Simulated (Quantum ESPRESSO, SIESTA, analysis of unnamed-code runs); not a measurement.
# Levels of V_S in K2S (Fm-3m), rung by rung (SIESTA), part 2 of 5

Question: at which Fermi levels does V_S in K2S (Fm-3m) change its charge, and how much of the answer depends on the basis and the mesh? The model is a cell of 54 host atoms with 1 S taken out.

SIESTA 5.4.2; SIESTA numerical-orbital DFT, PBEsol, DZP basis, PseudoDojo 0.4.1 potentials converted to PSML; charged supercells in a uniform background, point-charge correction with alignment at far sites.

So far. Step 2 (Band edges): The gap at this level is 2.10 eV.

## (3) Relaxing each charge state

Level of this step: SIESTA numerical-orbital DFT, PBEsol, DZP basis, PseudoDojo 0.4.1 potentials converted to PSML; relaxation of all atoms of a defect supercell at fixed charge in a uniform background (SIESTA).

Each state starts from the atoms near the defect displaced at random, so that no symmetry of the ideal site is imposed. An odd electron count needs spin polarisation, and the total moment is held fixed to keep the state apart from its neighbours in spin. Basis functions without a nucleus stand at the vacant site, for electrons that may collect there. Charge −1 is shown in full.

Input file defect.fdf:

```
SystemName                      K36S17
SystemLabel                     defect
NumberOfSpecies                 3
NumberOfAtoms                   54
%block ChemicalSpeciesLabel
  1   19 K
  2   16 S
  3  -16 S_ghost
%endblock ChemicalSpeciesLabel
LatticeConstant                 1.0 Ang
%block LatticeVectors
     0.000000000     7.413878000     7.413878000
    11.120817000     0.000000000    11.120817000
    11.120817000    11.120817000     0.000000000
%endblock LatticeVectors
AtomicCoordinatesFormat         Fractional
%block AtomicCoordinatesAndAtomicSpecies
     0.374999966     0.249999978     0.249999978  1
     0.125000034     0.083333356     0.083333356  1
     0.000000000     0.000000000     0.000000000  2
     0.378303765     0.252291236     0.580995397  1
     0.125000034     0.083333356     0.416666689  1
     0.000000000     0.000000000     0.333333333  2
     0.375586814     0.247104141     0.919985249  1
     0.125000034     0.083333356     0.750000022  1
     0.000000000     0.000000000     0.666666667  2
     0.374999966     0.583333311     0.249999978  1
     0.125000034     0.416666689     0.083333356  1
     0.000000000     0.333333333     0.000000000  2
     0.373826738     0.582007458     0.581592392  1
     0.125000034     0.416666689     0.416666689  1
     0.000000000     0.333333333     0.333333333  2
     0.374999966     0.583333311     0.916666644  1
     0.129560175     0.416556893     0.746709070  1
     0.000000000     0.333333333     0.666666667  2
     0.374999966     0.916666644     0.249999978  1
     0.125000034     0.750000022     0.083333356  1
     0.000000000     0.666666667     0.000000000  2
     0.374999966     0.916666644     0.583333311  1
     0.125000034     0.750000022     0.416666689  1
     0.000000000     0.666666667     0.333333333  2
     0.374999966     0.916666644     0.916666644  1
     0.125000034     0.750000022     0.750000022  1
     0.000000000     0.666666667     0.666666667  2
     0.874999966     0.249999978     0.249999978  1
     0.625000034     0.083333356     0.083333356  1
     0.500000000     0.000000000     0.000000000  2
     0.874779108     0.246385510     0.585050769  1
     0.625000034     0.083333356     0.416666689  1
     0.500000000     0.000000000     0.333333333  2
     0.874999966     0.249999978     0.916666644  1
     0.619994394     0.083179913     0.752962462  1
     0.500000000     0.000000000     0.666666667  2
     0.874999966     0.583333311     0.249999978  1
     0.625000034     0.416666689     0.083333356  1
     0.500000000     0.333333333     0.000000000  2
     0.874999966     0.583333311     0.583333311  1
     0.628972062     0.418048940     0.415910624  1
     0.500000000     0.333333333     0.333333333  2
     0.874999966     0.583333311     0.916666644  1
     0.627989669     0.413535342     0.752270490  1
     0.874999966     0.916666644     0.249999978  1
     0.625000034     0.750000022     0.083333356  1
     0.500000000     0.666666667     0.000000000  2
     0.874999966     0.916666644     0.583333311  1
     0.625000034     0.750000022     0.416666689  1
     0.500000000     0.666666667     0.333333333  2
     0.874999966     0.916666644     0.916666644  1
     0.625000034     0.750000022     0.750000022  1
     0.500000000     0.666666667     0.666666667  2
     0.500000000     0.333333333     0.666666667  3
%endblock AtomicCoordinatesAndAtomicSpecies
%block kgrid.MonkhorstPack
    1   0   0  0.25
    0   1   0  0.25
    0   0   1  0.25
%endblock kgrid.MonkhorstPack
XC.Functional                   GGA
XC.Authors                      PBEsol
PAO.BasisSize                   DZP
PAO.EnergyShift                 0.005 Ry
Mesh.Cutoff                     300 Ry
NetCharge                       -1.0
Spin                            polarized
%block DM.InitSpin
     7   0.200
    13   0.200
    17   0.200
    31   0.200
    41   0.200
%endblock DM.InitSpin
Spin.Fix                        true
Spin.Total                      1.0
OccupationFunction              FD
ElectronicTemperature           0.01 eV
MaxSCFIterations                150
SCF.MustConverge                true
SCF.Mixer.Method                Pulay
SCF.Mixer.Weight                0.1
SCF.Mixer.History               10
SCF.DM.Tolerance                3.0e-4
SCF.H.Tolerance                 3.0e-3 eV
WriteForces                     true
Charge.Mulliken                 end
SaveRho                         true
SaveElectrostaticPotential      true
Charge.Hirshfeld                end
Charge.Voronoi                  end
MD.TypeOfRun                    Broyden
MD.Steps                        90
MD.MaxForceTol                  0.04 eV/Ang
MD.MaxDispl                     0.15 Ang
WriteCoorStep                   true
AtomCoorFormatOut               Fractional
%block Geometry.Constraints
  atom [54]
%endblock Geometry.Constraints
```

Run with:

```sh
> OMP_NUM_THREADS=1 siesta defect.fdf > defect.out
```

Output:

```text
Version         : 5.4.2

                           ***********************
                           *  WELCOME TO SIESTA  *
                           ***********************

[...]
reinit: Reading from file defect.fdf

reinit: -----------------------------------------------------------------------
reinit: System Name: K36S17
reinit: -----------------------------------------------------------------------
reinit: System Label: defect
reinit: -----------------------------------------------------------------------

[...]
initatom: Reading input for the pseudopotentials and atomic orbitals ----------
Species number:   1 Atomic number:   19 Label: K
Species number:   2 Atomic number:   16 Label: S
Species number:   3 Atomic number:  -16 Label: S_ghost (floating PAOs)

[... pseudopotential checks and orbital generation ...]

prinput: Basis input

PAO.BasisType split

%block ChemicalSpeciesLabel
    1   19 K                       # Species index, atomic number, species label
    2   16 S                       # Species index, atomic number, species label
    3  -16 S_ghost                 # Species index, atomic number, species label
%endblock ChemicalSpeciesLabel

%block PAO.Basis                 # Define Basis set
# WARNING: This information might be incomplete!
K                     4                    # Species label, number of l-shells
 n=3   0   1                         # n, l, Nzeta
   3.714
   1.000
 n=4   0   2                         # n, l, Nzeta
  10.978      8.237
   1.000      1.000
 n=3   1   1                         # n, l, Nzeta
   4.378
   1.000
 n=4   1   1                         # n, l, Nzeta
  10.978
   1.000
S                     2                    # Species label, number of l-shells
 n=3   0   2                         # n, l, Nzeta
   4.781      3.173
   1.000      1.000
 n=3   1   2 P   1                   # n, l, Nzeta, Polarization, NzetaPol
   5.984      4.012
   1.000      1.000
S_ghost               2                    # Species label, number of l-shells
 n=3   0   2                         # n, l, Nzeta
   4.781      3.173
   1.000      1.000
 n=3   1   2 P   1                   # n, l, Nzeta, Polarization, NzetaPol
   5.984      4.012
   1.000      1.000
%endblock PAO.Basis

prinput: ----------------------------------------------------------------------

coor:   Atomic-coordinates input format  =     Fractional

[...]
siesta: System type = bulk

initatomlists: Number of atoms, orbitals, and projectors:     54   558   954

[... echo of the settings ...]

siesta: k-grid: Number of k-points = 1
siesta: k-points from Monkhorst-Pack grid
siesta: k-cutoff (effective) =     5.242 Ang
siesta: k-point supercell and displacements
siesta: k-grid:     1     0     0      0.250
siesta: k-grid:     0     1     0      0.250
siesta: k-grid:     0     0     1      0.250

diag: Algorithm                                     = D&C
diag: Absolute tolerance                            =  0.100E-15
diag: Orthogonalization factor                      =  0.100E-05

superc: Internal auxiliary supercell:     5 x     3 x     3  =      45
superc: Number of atoms, orbitals, and projectors:   2430  25110  42930

siesta: Constraint (1): pos
  [ 54 ]

                     ====================================
                        Begin Broyden opt. move =      0
                     ====================================

[...]
superc: Internal auxiliary supercell:     5 x     3 x     3  =      45
superc: Number of atoms, orbitals, and projectors:   2430  25110  42930

outcell: Unit cell vectors (Ang):
        0.000000    7.413878    7.413878
       11.120817    0.000000   11.120817
       11.120817   11.120817    0.000000

outcell: Cell vector modules (Ang)   :   10.484807   15.727210   15.727210
outcell: Cell angles (23,13,12) (deg):     60.0000     60.0000     60.0000
outcell: Cell volume (Ang**3)        :   1833.7867
[...]
Initializing Density Matrix...

[...]
DM filled with atomic data (user-defined):
Note: For starting DM, Qtot, Tr[D*S] =        427.00000000        426.00000000

InitMesh: MESH = 90 x 144 x 144 = 1866240
InitMesh: Mesh cutoff (required, used) =   300.000   305.462 Ry

[...]
iscf     Eharris(eV)        E_KS(eV)     FreeEng(eV)     dDmax     Ef_up Ef_dn(eV) dHmax(eV)
   scf:    1   -34363.136339   -34487.696647   -34487.696647  0.379302 -3.454352 -4.223782  6.978534
[...]
scf:    2   -34056.295585   -34371.849248   -34371.852000  0.452404 -3.661980 -3.661767 20.614571
[...]
scf:    3   -34533.111594   -34514.192200   -34514.192200  0.401232 -3.459497 -4.395490  1.675641
[...]
scf:    4   -34516.307274   -34516.148315   -34516.148315  0.035757 -3.440271 -4.461938  0.815327
[...]
scf:    5   -34515.578955   -34516.093222   -34516.093222  0.025129 -3.428577 -4.421372  0.639982
[...]
scf:    6   -34516.335537   -34516.353573   -34516.353573  0.014340 -3.412659 -4.406859  0.245383
[...]
scf:    7   -34516.385686   -34516.383082   -34516.383082  0.006541 -3.420072 -4.415226  0.086931
[...]
scf:    8   -34516.384702   -34516.384064   -34516.384064  0.000651 -3.417829 -4.413021  0.037355
[...]
scf:    9   -34516.384638   -34516.384376   -34516.384376  0.000696 -3.416969 -4.412403  0.023198
[...]
spin moment: {S} , |S| = {        0.0        0.0    1.00000 }     1.00000

SCF Convergence by DM+H criterion
[...]
SCF cycle converged after 7 iterations

[...]
siesta: E_KS(eV) =           -34516.5058

siesta: Atomic forces (eV/Ang):
     1   -0.011982    0.005987   -0.000415
     2   -0.001781    0.004267   -0.005986
     3   -0.000149    0.010902   -0.014422
     4   -0.013425    0.000728   -0.011619
     5   -0.010792    0.003209    0.002386
     6   -0.019080    0.005226   -0.002465
     7    0.004269    0.003979    0.000276
     8   -0.005288    0.013925   -0.024216
     9    0.002654    0.003019    0.005797
    10   -0.005895   -0.018505    0.008143
[...]
50   -0.001532   -0.005996    0.003548
    51    0.002081    0.013032   -0.004710
    52    0.003521    0.000574   -0.005480
    53    0.010568    0.000343    0.014197
    54    0.000003   -0.000303    0.000014
   Tot    0.001944   -0.004477   -0.001426
   Max    0.024619
   Res    0.008201    sqrt( Sum f_i^2 / 3N )
   Max    0.024619    constrained

Stress tensor Voigt[x,y,z,yz,xz,xy] (kbar):       -2.45       -2.57       -2.57        0.09       -0.32       -0.35
[...]
outcoor: Relaxed atomic coordinates (fractional):
    0.37540425    0.24998507    0.25024272   1       1  K
    0.12381393    0.08241505    0.08382754   1       2  K
    0.00016527   -0.00011141   -0.00000482   2       3  S
    0.37231125    0.24764906    0.57986055   1       4  K
    0.12529360    0.08272676    0.41632561   1       5  K
    0.00013214    0.00008171    0.33334910   2       6  S
    0.37093924    0.24660056    0.92610856   1       7  K
    0.12518064    0.08266645    0.75130874   1       8  K
    0.00008177   -0.00085631    0.66703393   2       9  S
    0.37376022    0.58374412    0.24997965   1      10  K
    0.12401821    0.41784465    0.08355173   1      11  K
   -0.00020297    0.33331011    0.00029099   2      12  S
    0.37192221    0.59076702    0.58051011   1      13  K
    0.12428391    0.41797398    0.41609141   1      14  K
    0.00110437    0.33305383    0.33301764   2      15  S
[...]
0.00079358    0.33299904    0.66652467   2      18  S
[...]
-0.00018332    0.66660176   -0.00014802   2      21  S
[...]
-0.00014097    0.66669613    0.33336292   2      24  S
[...]
-0.00024580    0.66670339    0.66646695   2      27  S
[...]
0.49960855   -0.00081515    0.00106940   2      30  S
[...]
0.49963737   -0.00008615    0.33373147   2      33  S
[...]
0.50030566   -0.00047096    0.66656334   2      36  S
[...]
0.49993682    0.33314918    0.00084837   2      39  S
[...]
0.50123904    0.33365285    0.33251045   2      42  S
[...]
0.62500194    0.74986016    0.08332066   1      46  K
    0.50052356    0.66645132   -0.00026428   2      47  S
    0.87555023    0.91657940    0.58255659   1      48  K
    0.62600314    0.75008309    0.41624444   1      49  K
    0.50022476    0.66720489    0.33276050   2      50  S
    0.87592710    0.91642164    0.91718225   1      51  K
    0.62479902    0.74989018    0.74994626   1      52  K
    0.49959822    0.66664631    0.66671989   2      53  S
    0.50000000    0.33333333    0.66666667   3      54  S_ghost

[...]
siesta: Final energy (eV):
siesta:  Band Struct. =   -7979.925716
siesta:       Kinetic =   11827.601073
siesta:       Hartree =    8394.958569
[...]
siesta:         Exch. =   -7054.788963
siesta:         Corr. =    -621.311756
[...]
siesta:   Exch.-corr. =   -7676.100719
siesta:  Ion-electron =  -29413.119117
siesta:       Ion-ion =  -17649.845655
[...]
siesta:         Total =  -34516.505849
siesta:      Fermi_up =      -3.362258
siesta:      Fermi_dn =      -4.246879

siesta: Stress tensor (static) (eV/Ang**3):
siesta:    -0.001531   -0.000218   -0.000201
siesta:    -0.000218   -0.001605    0.000056
siesta:    -0.000201    0.000056   -0.001602

siesta: Cell volume =       1833.786703 Ang**3

siesta: Pressure (static):
siesta:                Solid            Molecule  Units
siesta:           0.00001720          0.00001508  Ry/Bohr**3
siesta:           0.00157966          0.00138424  eV/Ang**3
siesta:           2.53088748          2.21779348  kBar

[...]
mulliken: Qtot =      214.000

[...]
mulliken: Qtot =      213.000

Mulliken Atomic Populations:
Atom #   charge [q] valence [e]      Sz [e]  Species
     1     0.387721    8.612279    0.010662  K
     2     0.408125    8.591875    0.034301  K
     3    -0.878192    6.878192   -0.005296  S
     4     0.285039    8.714961    0.045526  K
     5     0.422804    8.577196    0.024899  K
     6    -0.874511    6.874511   -0.000924  S
     7     0.307968    8.692032    0.033093  K
     8     0.423845    8.576155    0.021812  K
     9    -0.866411    6.866411    0.003848  S
    10     0.412227    8.587773    0.023065  K
    11     0.414098    8.585902    0.017255  K
    12    -0.868075    6.868075    0.003806  S
    13     0.301163    8.698837    0.035266  K
    14     0.423390    8.576610    0.022310  K
    15    -0.867215    6.867215    0.003786  S
[...]
18    -0.867389    6.867389    0.003735  S
[...]
21    -0.874236    6.874236   -0.000924  S
[...]
24    -0.877526    6.877526   -0.005299  S
[...]
27    -0.866444    6.866444    0.003782  S
[...]
30    -0.868993    6.868993    0.006157  S
[...]
33    -0.865014    6.865014   -0.005086  S
[...]
36    -0.865693    6.865693   -0.000603  S
[...]
39    -0.865248    6.865248   -0.000624  S
[...]
42    -0.866500    6.866500   -0.000532  S
[...]
46     0.397783    8.602217    0.019228  K
    47    -0.864691    6.864691   -0.005085  S
    48     0.413129    8.586871    0.017047  K
    49     0.411535    8.588465    0.023132  K
    50    -0.869284    6.869284    0.006148  S
    51     0.409123    8.590877    0.034445  K
    52     0.388629    8.611371    0.010452  K
    53    -0.866206    6.866206   -0.000503  S
    54     5.963797    0.036203    0.029043  S_ghost
 Total     5.000000                1.000000

[...]
Job completed
```

The steps and moves of this run count from the displaced start.

Step by step:

```
step  energy less that of the first step (eV)  largest force (eV/Å)
   0                                   0.0000                0.2905
   1                                  -0.0115                0.2748
   2                                  -0.0986                0.0843
   3                                  -0.0980                0.0986
   4                                  -0.1211                0.0284
```

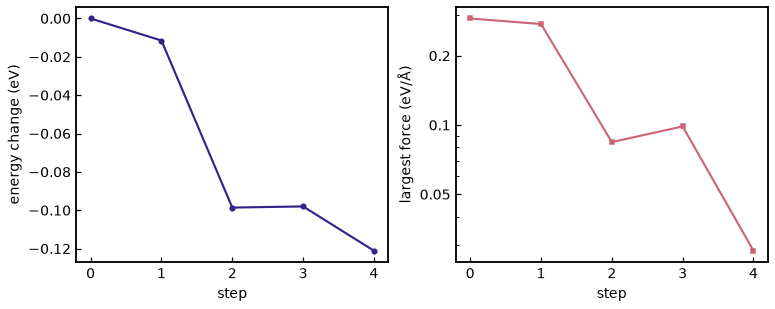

Energy and largest force along the relaxation.

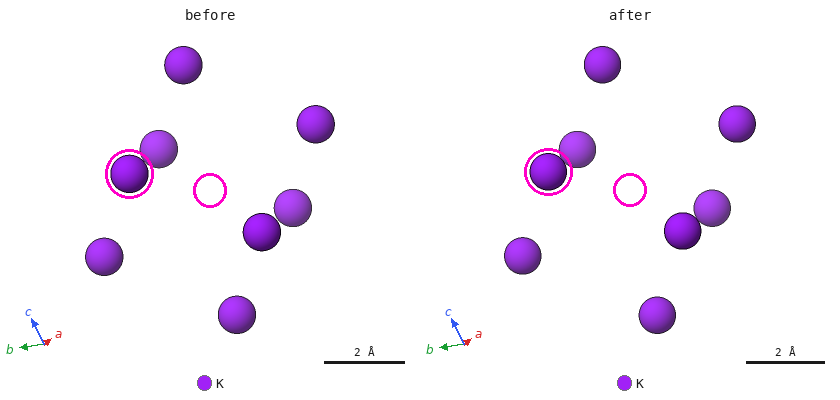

Before and after: the atoms that start within 5 Å of the centre. K17, which moves most, is ringed if it is among them. A ring with no atom in it marks the empty centre. Bonds to atoms that aren't drawn are left out.

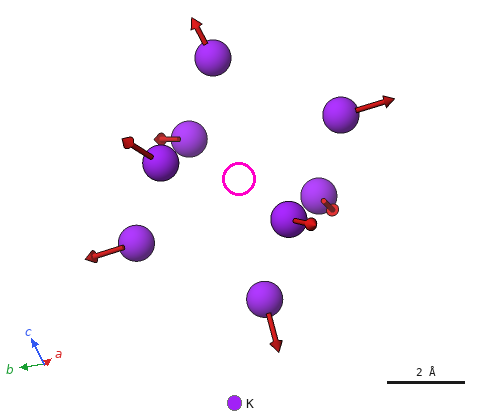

Displacements in the relaxation near the centre, exaggerated; the longest in the cell stands for 0.13 Å. A ring marks the centre wherever it is empty. Bonds to atoms that aren't drawn are left out.

The atoms that moved most (Å):

```
atom      dx      dy      dz  length
 K17   0.083  -0.047  -0.088   0.129
  K4  -0.064  -0.057  -0.096   0.129
 K13   0.085  -0.026   0.083   0.122
 K41  -0.069  -0.082   0.029   0.111
 K31  -0.035   0.047   0.093   0.110
 K35  -0.082   0.064  -0.033   0.109
 K44   0.066   0.018   0.070   0.098
  K7   0.062   0.034  -0.040   0.081
```

Neighbours of the ideal centre at the end:

```
atom  distance (Å)
 K17         3.297
 K13         3.306
  K4         3.308
 K31         3.309
 K44         3.314
 K35         3.315
 K41         3.324
  K7         3.332
```

Energies on the run's own zero. States near gap, by row:

```
spin  k  band  energy (eV)  filled by count
  up  0   210        -6.26                1
  up  0   211       -6.259                1
  up  0   212       -6.255                1
  up  0   213        -4.74                1
  up  0   214       -3.622                1
  up  0   215       -3.104                0
  up  0   216       -3.077                0
  up  0   217       -3.032                0
  up  0   218       -2.486                0
down  0   209       -6.257                1
down  0   210       -6.255                1
down  0   211       -6.255                1
down  0   212        -6.25                1
down  0   213       -4.588                1
down  0   214       -3.517                0
down  0   215       -3.032                0
down  0   216        -3.01                0
down  0   217       -2.959                0
```

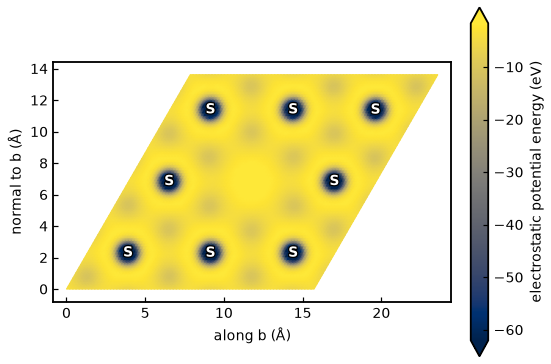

Electrostatic potential energy in the bc plane at fractional x = 0.500, through the centre, with atoms of S within 0.45 Å of it. With pseudopotentials it is smooth inside the atoms' cores, unlike the true potential.

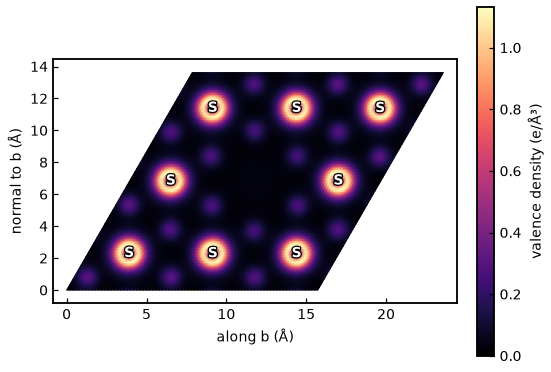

Valence density in the bc plane at fractional x = 0.500, through the centre, with atoms of S within 0.45 Å of it. It is the smooth field of the valence electrons, not physical close to the nuclei.

The states that were run, at one point at (¼, ¼, ¼), on 1 MPI rank of Intel Xeon 6975P-C (Granite Rapids), shared host:

```
charge  moment (μB)    outcome  structures computed  largest displacement of a host atom from its site (Å)  lowest empty less highest filled level (eV)
    −1            1  converged                    5                                                   0.12                                         0.11
     0            0  converged                   10                                                   0.13                                         1.16
    +1            1  converged                    7                                                   0.24                                         0.61
```

Against the host's sites the lattice moves most at charge +1 (0.24 Å); the smallest move among the states is 0.12 Å.

(Continued in part 3 of 5.)

[Logs are printed without paths, hosts, clocks, repeated set-up lines and the standing remarks that a program may print on its own settings, such as how far it seeks lower states.]

[Hosts, paths, dates, database ids (printed as entryN), source tags and the programs' standing remarks are cut or masked in the printed files.]

[For some hosts the program warned that the k-mesh of the response run may be too coarse for force constants and the static dielectric constant; such warnings are not shown here.]

[Charge tables in the logs are Mulliken or Hirshfeld populations, whose sizes and signs can differ; where basis functions stand at a vacancy, SIESTA counts their charge against the missing atom's valence.]

[In relaxation paths of CP2K, step 0 can be the structure after the first move, since the trajectory file begins there, and the last row can be the final structure solved once more.]

[This study's Quantum ESPRESSO runs used version 7.5.]
